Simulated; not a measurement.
# Atoms in V₂O₃

V₂O₃ (space group R3̄c, No. 167), a = 4.775 Å and c = 14.232 Å. The picture shows the structure after relaxing cell and atoms with PBEsol.

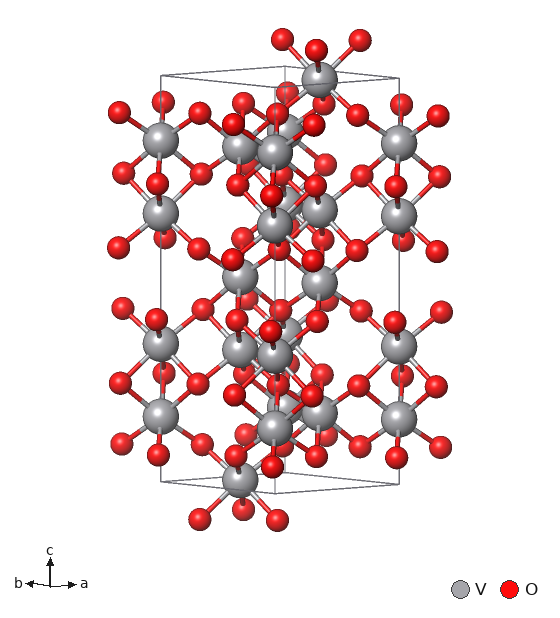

The frame is the conventional cell. Atoms beyond the cell are drawn where they complete the neighbours of those inside.

## Read from the plot

1. By how many O atoms is V surrounded, and in which shape?
2. And seen from O: to which atoms is it bound?
3. Which formula do these two numbers give?

## Answers

1. Six O, at the corners of an octahedron, 1.95–2.01 Å away.
2. To four V.
3. Each V has 6 bonds to O and each O has 4 to V, so there are 6/4 O for each V: V₂O₃.

Cost of the run (cell relaxation, PBEsol, spin-polarised, V2O3, 10 atoms, k-mesh 10×10×8, cutoff 420 eV): 6.7 min of wall time on 4 threads of Arm Neoverse V1, shared host.
